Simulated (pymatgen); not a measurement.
# Neutron powder lines of MnNbP

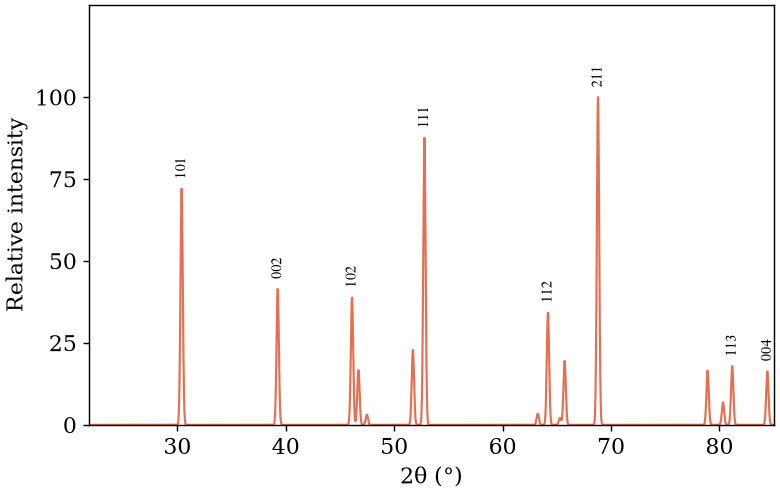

MnNbP, orthorhombic, space group Pnma (No. 62), with a = 6.260 Å, b = 3.510 Å and c = 7.502 Å (computed by DFT). The neutron powder pattern was calculated from the crystal structure from 0° to 85° for neutrons of 2.52 Å (kinematic theory, the nuclei alone scatter, B factors of 1.1 to 1.9 Å²). Lines under 2 % of the strongest are left out. Each line is drawn as a peak 0.25° wide.

The strongest line is (211) at 2θ = 68.80°, which by Bragg's law belongs to a spacing of 2.230 Å. The next strongest, (111) at 52.79°, reaches 88 % of it. The first line, (101) at 30.40°, comes from the widest-spaced planes that reflect noticeably, 4.806 Å apart.

The nine strongest lines:

```
2θ (°)  d (Å)  hkl  planes  relative intensity
 30.40  4.806  101       4                  72
 39.26  3.751  002       2                  41
 46.11  3.217  102       4                  39
 51.73  2.889  201       4                  23
 52.79  2.834  111       8                  88
 64.18  2.372  112       8                  34
 65.72  2.322  103       4                  20
 68.80  2.230  211       8                 100
 81.18  1.937  113       8                  18
```

Measured cost: 1.4 s on 1 thread of Arm Neoverse V2, shared host (pymatgen, neutron powder pattern, MnNbP).
